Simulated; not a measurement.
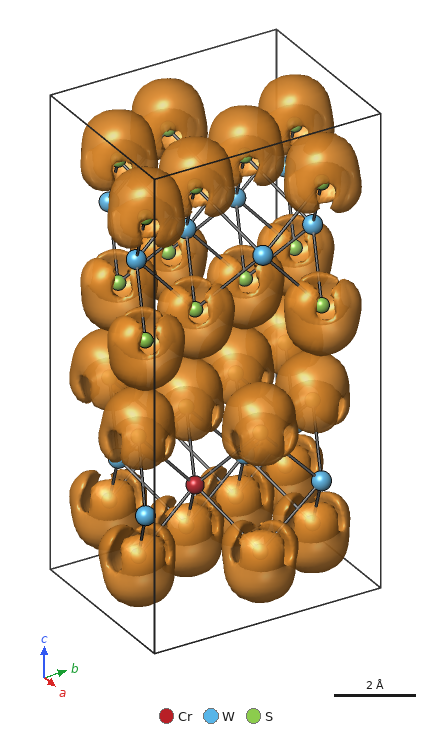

Figure 1: CrW13S28 (cell with a defect). Isosurface of the ELF at 0.8 (orange), seen slightly off an axis. Core shells and regions of very low density are left out. Sticks mark near contacts.

The program warned that a starting moment wasn't kept; spin-polarised, but the moments vanished.

Method: DFT PBE+D3(BJ), scalar-relativistic, plane waves, PAW.

```xyz
42
Lattice="1.5769 -8.1938 0.0000 6.3076 5.4625 0.0000 0.0000 0.0000 12.1433" Properties=species:S:1:pos:R:3 pbc="T T T"
Cr    3.1528   -3.6353    3.0373
W     1.5774   -0.9111    3.0373
W     1.5813   -6.3617    3.0373
W     4.7225   -0.9077    3.0373
W     3.1532    1.8353    3.0373
W     6.3134    1.8227    3.0373
W     6.2997   -3.6331    3.0373
W     4.7297   -4.5446    9.1089
W     3.1527   -1.8139    9.1089
W     1.5762    0.9182    9.1089
W     6.3062   -1.8137    9.1089
W     4.7298    0.9176    9.1089
W     1.5763   -4.5450    9.1089
W     6.3071    3.6484    9.1089
S     3.1529   -3.6345    7.5348
S     1.5766   -0.9031    7.5333
S     1.5756   -6.3653    7.5333
S     4.7288   -0.9034    7.5332
S     3.1533    1.8291    7.5331
S     6.3074    1.8272    7.5331
S     6.3065   -3.6351    7.5335
S     4.6716   -4.5094    1.5112
S     3.1504   -1.8830    1.5112
S     1.5820    0.9153    1.4630
S     6.3048   -1.8086    1.4630
S     4.7297    0.9168    1.4614
S     1.6365   -4.5136    1.5112
S     6.3023    3.6435    1.4631
S     3.1529   -3.6345   10.6831
S     1.5766   -0.9031   10.6845
S     1.5756   -6.3653   10.6845
S     4.7288   -0.9034   10.6848
S     3.1533    1.8291   10.6848
S     6.3074    1.8272   10.6848
S     6.3065   -3.6351   10.6845
S     4.6716   -4.5094    4.5633
S     3.1504   -1.8830    4.5633
S     1.5820    0.9153    4.6115
S     6.3048   -1.8086    4.6115
S     4.7297    0.9168    4.6131
S     1.6365   -4.5136    4.5633
S     6.3023    3.6435    4.6115
```

> What do the ELF domains correspond to?

At this value the surface marks out 28 regions wrapped around S (the valence shell of each), counted in one cell of 42 atoms. Any copies at cell faces, edges or corners count once. Along the contacts the grid gives the following. Cr–S (2.32 Å): the ELF peaks at about 0.85 in the valence shell of S, 0.8 Å from its nucleus, and is about 0.55 at the midpoint. W–S (2.40 Å): the ELF peaks at about 0.85 in the valence shell of S, 0.8 Å from its nucleus, and is about 0.50 at the midpoint.

> Metal or insulator at this level of theory?

It is gapped, with a Kohn–Sham gap of 0.83 eV on the k-point mesh, an upper bound to the gap of this method.

The PBE+D3(BJ) relaxation behind this (42 atoms in its input) took 52 s of wall time on 8 threads of Intel Xeon Platinum 8488C (Sapphire Rapids), with a peak memory of 6.4 GiB. Launch command: `dft run input.yaml --threads 8 --pin off --max-ram 22528MiB --backend cpu --events-out ev --progress --plain --runs-dir out`. The host was shared, so the time is rough. The program was a development build.
